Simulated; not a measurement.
# Charge state 0 of Mg_i (void) in SiC (P6_3mc)

Wanted: the geometry of Mg_i (void) at charge 0 in SiC (P6_3mc), and the states that it brings. We take a cell of 108 host atoms with 1 Mg put in.

Method: plane-wave PAW DFT, r2SCAN; relaxation and single points of a defect supercell.

### Step 1. Set-up

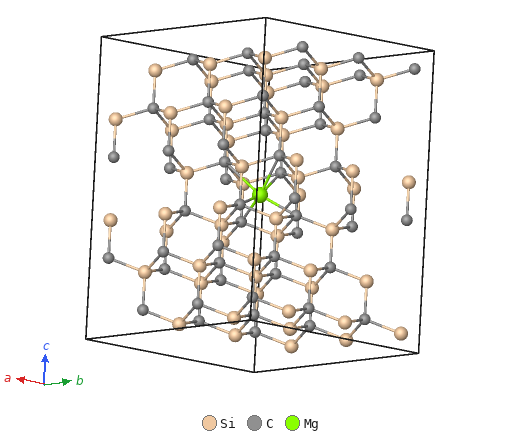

The cell as given, from a free direction (silicon light orange, carbon grey, magnesium green).

The cell holds 109 atoms: 54 Si, 54 C and 1 Mg. Its edges and angles: a = 9.236 Å, b = 9.236 Å, c = 15.108 Å, α = 90.0°, β = 90.0°, γ = 120.0°. It derives from SiC (space group P6_3mc). Nearest the centre at fractional (0.111, 0.222, 0.437): Mg109 at 0.00 Å, Si5 at 2.01 Å, Si53 at 2.01 Å, Si17 at 2.01 Å, C8 at 2.01 Å, C56 at 2.01 Å, C20 at 2.01 Å, Si74 at 2.37 Å.

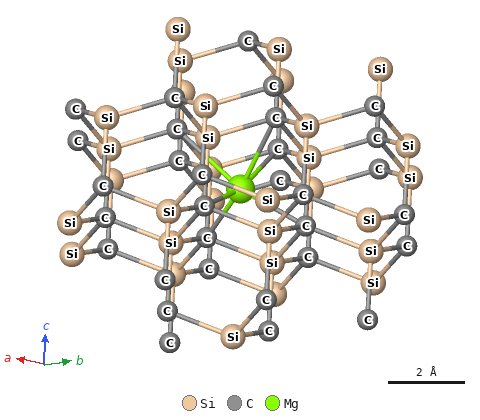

The atoms within 5 Å of the centre.

The host's dielectric constants go in as inputs: (7.09, 7.09, 7.35) for the electrons alone, (10.43, 10.43, 10.95) with the ions, computed on the host (DFPT, PBEsol, on the r2SCAN cell), and a cell off the functional's own equilibrium shifts the ionic part.

The cell's shortest repeat is 9.2 Å.

Spin is on, and the cell's moment is fixed at 2 μB.

### Step 2. Relaxing the atoms, r2SCAN

Each atom starts 0.05 Å or so off its site in a random direction: a symmetric start keeps its symmetry, and would miss off-centre moves and Jahn–Teller distortions. Forces are taken at one point at (¼, ¼, ¼). The moment is locked at 2 μB to get this spin state; other moments, where tried, are runs of their own.

q0_M2.relax/input.yaml

```yaml
crystal:
  lattice:
    - [3.07866498, 0.0, 0.0]
    - [-1.53933249, 2.66620208, 0.0]
    - [0.0, 0.0, 15.1078644]
  atoms:
    - { symbol: Si, position: [0.33333333, 0.66666667, 0.8329854] }
    - { symbol: Si, position: [0.66666667, 0.33333333, 0.3329854] }
    - { symbol: Si, position: [0.66666667, 0.33333333, 0.66650102] }
    - { symbol: Si, position: [0.33333333, 0.66666667, 0.16650102] }
    - { symbol: Si, position: [0.0, 0.0, 0.49972248] }
    - { symbol: Si, position: [0.0, 0.0, 0.99972248] }
    - { symbol: C, position: [0.0, 0.0, 0.87436694] }
    - { symbol: C, position: [0.0, 0.0, 0.37436694] }
    - { symbol: C, position: [0.33333333, 0.66666667, 0.70799668] }
    - { symbol: C, position: [0.66666667, 0.33333333, 0.20799668] }
    - { symbol: C, position: [0.66666667, 0.33333333, 0.54152848] }
    - { symbol: C, position: [0.33333333, 0.66666667, 0.04152848] }
  supercell: [3, 3, 1]
  defects:
    - { interstitial: { symbol: Mg, position: [0.111111, 0.222222, 0.437048] } }
basis:
  ecutwfc: 500
  xc_grid: 2
hamiltonian:
  xc: r2scan
  pseudopotentials: { kind: paw, paw: { folder: soft_1 } }
kpoints:
  mp_grid: { grid: [1, 1, 1], shift: [0.25, 0.25, 0.25] }
magnetization:
  spin_polarized: true
  initial_magnetization: 2
  spin_locking: { lock_magnetization: hard }
scf:
  occupations: { method: fixed }
  max_iter: 100
output:
  forces: true
  charged_corrections:
    epsilon: [7.09, 7.09, 7.35]
    static_epsilon: [10.43, 10.43, 10.95]
relax:
  f_tol: 0.02
  max_steps: 80
  random_displacement: { amplitude: 0.05, seed: 443 }
checkpoint:
  write: "../q0_M2.relax.run"
  compress: false
  write_wavefunctions: true
  write_every: 100000
```

The run is started by

```console
> dft run input.yaml --threads 4 --pin off --max-ram 15073MiB --backend cpu --events-out ev --progress --plain --runs-dir out
```

Numbers of over 12 decimals in the logs are rounded to 6 here.

What it wrote:

```text
[... repeated set-up lines and file paths are left out, and long positions are rounded to six places ...]
Warning: This run holds its total moment fixed (magnetization.spin_locking.lock_magnetization: hard) and mixes its density by anderson or broyden (scf.mixing.algorithm, typed or taken by auto). [...]
Engine: dft, aarch64-unknown-linux-gnu
Pseudopotentials: kind: paw
Pseudopotential: Si, paw, valence charge 4, recommended cutoff 500 eV (meta_gga), soft_1/Si.paw
Pseudopotential: C, paw, valence charge 4, recommended cutoff 500 eV (meta_gga), soft_1/C.paw
Pseudopotential: Mg, paw, valence charge 10, recommended cutoff 500 eV (meta_gga), soft_1/Mg.paw
Functional definition: r2SCAN
  parameter k0 = 0.174
  parameter k1 = 0.065
  parameter a1 = 4.9479
  exchange = r2scan_x(k0 = k0, k1 = k1, a1 = a1)
  correlation = r2scan_c
Crystal: 109 atoms, lattice volume = 1116.095 Å³
Basis set: ecut = 500 eV, 28399 PW (Γ), exchange–correlation on 144×144×240 points (8 copies of the dense FFT grid, shifted against one another)
Bands: 331, of which v1, the nominal top of the filled ones, is band 221 counted from 1 (220 counted from 0)
Symmetry: 1 space group operations
k-points: 1
Non-local potential: Si, projectors of the file, l = 0: 2, l = 1: 2, l = 2: 1
Non-local potential: C, projectors of the file, l = 0: 2, l = 1: 2, l = 2: 1
Non-local potential: Mg, projectors of the file, l = 0: 3, l = 1: 2, l = 2: 1
PAW form: soft (Blöchl's): semilocal exchange-correlation on the pseudo side does not see the compensation charge
PAW frozen core: Si, regenerated for the run's functional (the file was generated under x = pbe(κ = 0.804, μ = 0.219515), c = pbe(β = 0.066725))
PAW frozen core: C, regenerated for the run's functional (the file was generated under x = pbe(κ = 0.804, μ = 0.219515), c = pbe(β = 0.066725))
PAW frozen core: Mg, regenerated for the run's functional (the file was generated under x = pbe(κ = 0.804, μ = 0.219515), c = pbe(β = 0.066725))
PAW one-centre angular grid: Si, 302 points (default); XC on 160 Gauss nodes
PAW one-centre angular grid: C, 302 points (default); XC on 219 of its mesh's 2255 points in the sphere
PAW one-centre angular grid: Mg, 302 points (default); XC on 224 Gauss nodes
Initial density: superposition of atomic densities (chi_scale 0.1, normalization cell, long waves kept (reshape's long-wave potential 0.42 eV rms))
Starting moments: Σ|m| = 2 μB on 109 of 109 sites
Initial wavefunctions: pseudopotential atomic-orbital guess
Functional: x = r2scan, c = r2scan; τ floored in thin density (d = 2e-4 eV/Å³)
SCF iter   1: F=—  HF=-50119.984905 eV  |F-HF|=—  |Δ(HF+E_count)|=         —  Δρ=7.16e-2 (↑7.10e-2 ↓7.16e-2)  dr2=2.86e2  dr2_τ=7.40e0  dr2_m=5.50e-2  M=2.000 μB ∫|m|=2.002 μB  β_m=1.20  ethr=3.10e-3  ⟨swp⟩=5.0  Hψ=2254  notcnv=0  defer=206
preconditioner: auto → Resta (q_TF=auto, 2.338 Å⁻¹)  ε∞=3.9  [insulator: Δε(μ)=0.095 eV  Ē_g=13.710 eV  n_scr=244 (ndim 8)  ℏωp=23.2 eV  f_vac=0.000  ε∞_Penn≈3.9]
spin=Collinear: Resta preconditioning applied to the charge; magnetization (m = ρ↑ − ρ↓) channel mixes plain (no charge-response kernel on spin).
SCF iter   2: F=—  HF=-50064.218797 eV  |F-HF|=—  |Δ(HF+E_count)|=    5.58e1  Δρ=4.18e-2 (↑4.15e-2 ↓4.18e-2)  dr2=9.46e1  dr2_τ=3.76e-1  dr2_m=4.28e-3  M=2.000 μB ∫|m|=2.121 μB  β_m=1.20  ethr=3.10e-3  ⟨swp⟩=3.0  Hψ=1130  notcnv=0  defer=213  κ⁻¹=1.0e0(r=1)
SCF iter   3: F=—  HF=-50046.338214 eV  |F-HF|=—  |Δ(HF+E_count)|=    1.79e1  Δρ=1.57e-2 (↑1.56e-2 ↓1.57e-2)  dr2=7.72e0  dr2_τ=3.58e-2  dr2_m=1.09e-2  M=2.000 μB ∫|m|=2.302 μB  β_m=1.20  ethr=3.10e-3  ⟨swp⟩=3.5  Hψ=1016  notcnv=0  defer=213  κ⁻¹=6.3e-2(r=2)
SCF iter   4: F=—  HF=-50047.157124 eV  |F-HF|=—  |Δ(HF+E_count)|=   8.19e-1  Δρ=1.05e-2 (↑1.05e-2 ↓1.04e-2)  dr2=2.81e0  dr2_τ=1.48e-2  dr2_m=1.38e-3  M=2.000 μB ∫|m|=2.183 μB  β_m=1.20  ethr=1.75e-3  ⟨swp⟩=3.0  Hψ=950  notcnv=0  defer=215  κ⁻¹=3.7e-3(r=3)
SCF iter   5: F=—  HF=-50047.605969 eV  |F-HF|=—  |Δ(HF+E_count)|=   4.49e-1  Δρ=1.51e-3 (↑1.41e-3 ↓1.51e-3)  dr2=1.40e-1  dr2_τ=6.76e-4  dr2_m=4.66e-3  M=2.000 μB ∫|m|=2.107 μB  β_m=1.20  ethr=6.37e-4  ⟨swp⟩=3.5  Hψ=842  notcnv=0  defer=216  κ⁻¹=3.3e-4(r=4)
SCF iter   6: F=—  HF=-50047.635631 eV  |F-HF|=—  |Δ(HF+E_count)|=   2.97e-2  Δρ=9.20e-4 (↑9.20e-4 ↓9.16e-4)  dr2=5.24e-2  dr2_τ=2.07e-4  dr2_m=4.86e-4  M=2.000 μB ∫|m|=2.099 μB  β_m=1.20  ethr=3.17e-5  ⟨swp⟩=3.5  Hψ=1015  notcnv=0  defer=215  κ⁻¹=1.9e-4(r=5)
SCF iter   7: F=—  HF=-50047.642544 eV  |F-HF|=—  |Δ(HF+E_count)|=   6.91e-3  Δρ=4.57e-4 (↑4.57e-4 ↓4.49e-4)  dr2=1.12e-2  dr2_τ=4.77e-5  dr2_m=1.27e-4  M=2.000 μB ∫|m|=2.114 μB  β_m=1.20  ethr=1.19e-5  ⟨swp⟩=4.0  Hψ=902  notcnv=0  defer=216  κ⁻¹=3.2e-5(r=6)
SCF iter   8: F=—  HF=-50047.643199 eV  |F-HF|=—  |Δ(HF+E_count)|=   6.56e-4  Δρ=3.62e-4 (↑3.48e-4 ↓3.62e-4)  dr2=4.36e-3  dr2_τ=2.29e-5  dr2_m=3.56e-5  M=2.000 μB ∫|m|=2.114 μB  β_m=1.20  ethr=2.54e-6  ⟨swp⟩=2.0  Hψ=458  notcnv=0  defer=216  κ⁻¹=7.1e-6(r=7)
SCF iter   9: F=—  HF=-50047.643948 eV  |F-HF|=—  |Δ(HF+E_count)|=   7.49e-4  Δρ=1.67e-4 (↑1.67e-4 ↓1.56e-4)  dr2=2.56e-3  dr2_τ=4.88e-6  dr2_m=1.84e-5  M=2.000 μB ∫|m|=2.110 μB  β_m=1.20  ethr=9.85e-7  ⟨swp⟩=2.0  Hψ=1100  notcnv=0  defer=216  κ⁻¹=4.5e-7(r=8)
SCF iter  10: F=—  HF=-50047.644060 eV  |F-HF|=—  |Δ(HF+E_count)|=   1.13e-4  Δρ=8.28e-5 (↑8.27e-5 ↓8.28e-5)  dr2=3.05e-4  dr2_τ=1.21e-6  dr2_m=7.05e-6  M=2.000 μB ∫|m|=2.108 μB  β_m=1.20  ethr=5.79e-7  ⟨swp⟩=2.0  Hψ=594  notcnv=0  defer=216  κ⁻¹=7.1e-7(r=8)
SCF iter  11: F=—  HF=-50047.644156 eV  |F-HF|=—  |Δ(HF+E_count)|=   9.58e-5  Δρ=2.55e-5 (↑2.55e-5 ↓2.43e-5)  dr2=1.29e-4  dr2_τ=1.28e-7  dr2_m=1.18e-6  M=2.000 μB ∫|m|=2.108 μB  β_m=1.20  ethr=6.89e-8  ⟨swp⟩=2.5  Hψ=861  notcnv=0  defer=216  κ⁻¹=5.3e-6(r=8)
SCF iter  12: F=—  HF=-50047.644153 eV  |F-HF|=—  |Δ(HF+E_count)|=   3.16e-6  Δρ=1.18e-5 (↑1.18e-5 ↓1.14e-5)  dr2=6.92e-6  dr2_τ=2.58e-8  dr2_m=1.26e-7  M=2.000 μB ∫|m|=2.109 μB  β_m=1.20  ethr=2.26e-9  ⟨swp⟩=2.5  Hψ=2006  notcnv=0  κ⁻¹=2.9e-6(r=8)
SCF iter  13: F=-50047.644152 eV  HF=-50047.644153 eV  |F-HF|=5.99e-7  |Δ(HF+E_count)|=   5.55e-7  Δρ=6.90e-6 (↑6.83e-6 ↓6.90e-6)  dr2=1.64e-6  dr2_τ=8.69e-9  dr2_m=1.23e-8  M=2.000 μB ∫|m|=2.109 μB  ethr=1.57e-9  ⟨swp⟩=3.0  Hψ=1492  notcnv=0
SCF 1 converged in 13 iterations: F = -50047.644152 eV  dr2 = 1.64e-6
  greatest PAW one-centre occupation: 1.000 electrons in one spin orbital (limit 2), on the Mg atom at site 108 (counted from 0), in its partial waves of l = 0
[...]
relax step   5: F+E_penalty+E_count = -50054.88023725 eV  Δ(F+E_penalty+E_count) = -1.545e-2 eV  max|allowed force component| = 6.916e-2 eV/Å  Δτ_max = 0.0535 Å  (8 SCF iters, dr2 threshold 1.49e-5 eV, accepted)
SCF iter   1: F=—  HF=-50054.884279 eV  |F-HF|=—  |Δ(HF+E_count)|=         —  Δρ=3.58e-4 (↑3.52e-4 ↓3.58e-4)  dr2=6.56e-3  dr2_τ=1.55e-3  dr2_m=8.63e-7  M=2.000 μB ∫|m|=2.090 μB  β_m=1.20  ethr=1.65e-5  ⟨swp⟩=5.0  Hψ=1250  notcnv=0  defer=216
SCF iter   2: F=—  HF=-50054.884116 eV  |F-HF|=—  |Δ(HF+E_count)|=   1.63e-4  Δρ=2.67e-4 (↑2.67e-4 ↓2.67e-4)  dr2=3.16e-3  dr2_τ=3.00e-6  dr2_m=1.06e-6  M=2.000 μB ∫|m|=2.090 μB  β_m=1.20  ethr=1.48e-6  ⟨swp⟩=1.5  Hψ=680  notcnv=0  defer=216  κ⁻¹=1.0e0(r=1)
SCF iter   3: F=—  HF=-50054.883518 eV  |F-HF|=—  |Δ(HF+E_count)|=   5.98e-4  Δρ=1.50e-4 (↑1.50e-4 ↓1.50e-4)  dr2=9.26e-4  dr2_τ=1.39e-6  dr2_m=2.65e-7  M=2.000 μB ∫|m|=2.090 μB  β_m=1.20  ethr=7.16e-7  ⟨swp⟩=2.5  Hψ=803  notcnv=0  defer=216  κ⁻¹=1.8e-1(r=2)
SCF iter   4: F=—  HF=-50054.883319 eV  |F-HF|=—  |Δ(HF+E_count)|=   1.99e-4  Δρ=4.58e-5 (↑4.58e-5 ↓4.56e-5)  dr2=9.03e-5  dr2_τ=2.70e-7  dr2_m=5.85e-7  M=2.000 μB ∫|m|=2.090 μB  β_m=1.20  ethr=2.09e-7  ⟨swp⟩=2.0  Hψ=828  notcnv=0  defer=216  κ⁻¹=3.2e-2(r=3)
SCF iter   5: F=—  HF=-50054.882884 eV  |F-HF|=—  |Δ(HF+E_count)|=   4.35e-4  Δρ=3.01e-5 (↑3.00e-5 ↓3.01e-5)  dr2=3.43e-5  dr2_τ=1.15e-7  dr2_m=5.07e-8  M=2.000 μB ∫|m|=2.090 μB  β_m=1.20  ethr=2.04e-8  ⟨swp⟩=2.5  Hψ=882  notcnv=0  defer=215  κ⁻¹=3.9e-3(r=4)
SCF iter   6: F=—  HF=-50054.882890 eV  |F-HF|=—  |Δ(HF+E_count)|=   6.23e-6  Δρ=1.31e-5 (↑1.31e-5 ↓1.25e-5)  dr2=1.11e-5  dr2_τ=2.71e-8  dr2_m=8.92e-8  M=2.000 μB ∫|m|=2.090 μB  β_m=1.20  ethr=7.75e-9  ⟨swp⟩=2.5  Hψ=755  notcnv=0  defer=215  κ⁻¹=1.1e-4(r=5)
SCF iter   7: F=—  HF=-50054.882891 eV  |F-HF|=—  |Δ(HF+E_count)|=   9.78e-7  Δρ=6.06e-6 (↑6.06e-6 ↓5.93e-6)  dr2=2.40e-6  dr2_τ=6.07e-9  dr2_m=2.96e-8  M=2.000 μB ∫|m|=2.090 μB  β_m=1.20  ethr=2.50e-9  ⟨swp⟩=2.0  Hψ=686  notcnv=0  defer=215  κ⁻¹=5.3e-5(r=6)
SCF iter   8: F=—  HF=-50054.882891 eV  |F-HF|=—  |Δ(HF+E_count)|=   3.30e-7  Δρ=1.85e-6 (↑1.85e-6 ↓1.83e-6)  dr2=4.35e-7  dr2_τ=7.45e-10  dr2_m=5.45e-9  M=2.000 μB ∫|m|=2.090 μB  β_m=1.20  ethr=5.44e-10  ⟨swp⟩=2.0  Hψ=791  notcnv=0  defer=215  κ⁻¹=3.1e-5(r=7)
SCF iter   9: F=-50054.882891 eV  HF=-50054.882891 eV  |F-HF|=1.25e-8  |Δ(HF+E_count)|=   3.52e-8  Δρ=8.72e-7 (↑8.72e-7 ↓8.40e-7)  dr2=2.59e-8  dr2_τ=1.34e-10  dr2_m=2.58e-10  M=2.000 μB ∫|m|=2.090 μB  ethr=2.26e-11  ⟨swp⟩=3.0  Hψ=1761  notcnv=0
SCF 6 converged in 9 iterations: F = -50054.882891 eV  dr2 = 2.59e-8
relax step   6: F+E_penalty+E_count = -50054.88289135 eV  Δ(F+E_penalty+E_count) = -2.654e-3 eV  max|allowed force component| = 1.602e-2 eV/Å  Δτ_max = 0.0074 Å  (9 SCF iters, accepted)
NSCF: frozen V_eff on 1 k-points
the band table was solved once a step of the walk had ended and its energy, with any forces and stress, was formed, with the checks that follow a solve (3488 applications of the Hamiltonian). They found nothing against the state; [...]
iter 1 solved again at ethr=5.92e-12 eV; its pass at ethr=3.10e-3 eV (dr2=2.62e-8 eV) is discarded
SCF iter   1: F=—  HF=-50054.882891 eV  |F-HF|=—  |Δ(HF+E_count)|=         —  Δρ=8.72e-7 (↑8.72e-7 ↓8.40e-7)  dr2=2.61e-8  dr2_τ=1.35e-10  dr2_m=2.55e-10  M=2.000 μB ∫|m|=2.090 μB  β_m=1.20  ethr=5.92e-12  ⟨swp⟩=1.0  Hψ=1840  notcnv=0
SCF iter   2: F=-50054.882891 eV  HF=-50054.882891 eV  |F-HF|=9.95e-9  |Δ(HF+E_count)|=   9.11e-9  Δρ=6.37e-7 (↑6.36e-7 ↓6.37e-7)  dr2=1.26e-8  dr2_τ=7.25e-11  dr2_m=1.11e-11  M=2.000 μB ∫|m|=2.090 μB  ethr=5.89e-12  ⟨swp⟩=2.0  Hψ=1112  notcnv=0
SCF 7 converged in 2 iterations: F = -50054.882891 eV  dr2 = 1.26e-8
NSCF: frozen V_eff on 1 k-points
the band table was solved once a step of the walk had ended and its energy, with any forces and stress, was formed, with the checks that follow a solve (2126 applications of the Hamiltonian). They found nothing against the state; [...]
SCF converged after 2 iterations
Stability not checked: this state was not tested for a lower state beside it, because the mixer in use, unlike msr1, does not test its closes by its own steps (another_mixer; see scf.mixing.algorithm and scf.lower_state_search)
Magnetization: 2.0000 μB (222.0000 up, 220.0000 down)
Absolute magnetization: 2.0944 μB (∫|ρ↑−ρ↓|, with the PAW one-centre terms)
Spin contamination: 0.0018 ħ² per cell (⟨S²⟩ above its minimum at these occupations)
Per-site moments (μB) at R_I (Å): [(0.00239919, 0.775139), (0.00290754, 0.759379), (0.00743726, 0.772862), [... 106 left out ...]
Free energy (F): -50054.882891 eV
Harris-Foulkes:  -50054.882891 eV  (|F-HF|=9.95e-9)
Internal energy: -50054.882891 eV  (E = F + TS)
E sigma→0 (E₀):  -50054.882891 eV
Fermi energy:    12.222050 (↑ 12.222050, ↓ 9.286076) eV
--- Per-component energies (eV) ---
  E_band       = 1097.125974
  E_kinetic    = 7301.649574
  E_local      = -7231.799219  (includes V_loc(G=0)·N_el)
  E_nonlocal   = 2576.552394
  E_hartree    = 2560.210066
  E_xc         = -5511.583817
  E_vxc        = -6411.246707  (∫ρ·V_xc dr)
  E_paw        = -33776.446589  (= ΣΔE_a)
  E_vpaw       = -557.629292  (= ΣTr[D̂ρ^β])
  E_aug_tail   = 0.000781  (compensation charges beyond the density's cutoff)
  E_vtau       = 299.178015  (kinetic-family band-sum trace: ∫τ·v_τ [+ j·A + Jᵃ·Aᵃ] dr)
  E_ewald      = -15967.974697
  E_core_change = -5.491385  (= ΣΔE_core)
  E_smearing   = -0.000000  (= −TS)
  E_closure    = 0.000000  (closes the sum)
  Σ components = -50054.882891   (vs F -50054.882891, Δ=0.00e0)
--- Forces (eV/Å), atoms counted from 1 ---
  atom   1  Si    -0.00285157     0.00114729     0.00067605
  atom   2  Si     0.00458603     0.00133758     0.00145081
  [... 2 atoms left out ...]
  atom   5  Si    -0.00145312     0.00709020    -0.00012587
  [... 2 atoms left out ...]
  atom   8  C     -0.00134395     0.01411401    -0.00529111
  [... 5 atoms left out ...]
  atom  14  Si     0.00366858    -0.00323894     0.00514130
  [... 2 atoms left out ...]
  atom  17  Si     0.00298301    -0.00254165    -0.00773655
  [... 2 atoms left out ...]
  atom  20  C      0.01605349    -0.01282437     0.00752059
  [... 32 atoms left out ...]
  atom  53  Si    -0.00468251    -0.00162789    -0.00121606
  [... 2 atoms left out ...]
  atom  56  C     -0.01448834    -0.01175328    -0.00460828
  [... 17 atoms left out ...]
  atom  74  Si     0.00898164     0.00446332     0.01301298
  [... 34 atoms left out ...]
  atom 109  Mg    -0.01102319     0.00243067    -0.00679764
  max |Σ_I F_I| component: 4.93e-2 eV/Å
--- Band table (eV) ---
  k-point 0 ↑: bands = ["-68.3462", "-33.4916", "-33.4889", "-33.4876", [... 323 left out ...] "18.2607", "18.2951", "18.3061", "18.3449"]
  k-point 0 ↓: bands = ["-68.3412", "-33.4842", "-33.4826", "-33.4803", [... 323 left out ...] "18.3043", "18.3351", "18.3473", "18.3790"]
--- Relaxed structure (6 steps of the walk, 6 accepted, 0 SCFs on fresh bases) ---
  F+E_penalty+E_count = -50054.88289135 eV   max|allowed force component| = 1.602e-2 eV/Å
  atoms:
    - { symbol: Si, position: [0.112168, 0.220862, 0.833177] }
    - { symbol: Si, position: [0.225608, 0.107130, 0.327666] }
    [... 2 atoms left out ...]
    - { symbol: Si, position: [-0.012148, -0.021448, 0.508099] }
    [... 2 atoms left out ...]
    - { symbol: C, position: [-0.004592, -0.002334, 0.374499] }
    [... 5 atoms left out ...]
    - { symbol: Si, position: [0.226308, 0.457196, 0.327700] }
    [... 2 atoms left out ...]
    - { symbol: Si, position: [-0.012055, 0.344694, 0.508286] }
    [... 2 atoms left out ...]
    - { symbol: C, position: [-0.003955, 0.336911, 0.374906] }
    [... 32 atoms left out ...]
    - { symbol: Si, position: [0.353959, 0.344644, 0.508199] }
    [... 2 atoms left out ...]
    - { symbol: C, position: [0.335067, 0.337303, 0.374537] }
    [... 17 atoms left out ...]
    - { symbol: Si, position: [0.875613, 0.106430, 0.327637] }
    [... 34 atoms left out ...]
    - { symbol: Mg, position: [0.109375, 0.223387, 0.434622] }
```

The job ended after 9.5 min (4 threads of Arm Neoverse V1, shared host; peak memory 5.4 GiB).

(Continued in part 2 of 2.)

[Logs are printed without paths, hosts, clocks, repeated set-up lines and the standing remarks that a program may print on its own settings, such as how far it seeks lower states.]

[Hosts, paths, dates, database ids (printed as entryN), source tags and the programs' standing remarks are cut or masked in the printed files.]

[A defect's name tells the site on which it was built; relaxed atoms can leave that site.]

[For some hosts the program warned that the k-mesh of the response run may be too coarse for force constants and the static dielectric constant; such warnings are not shown here.]
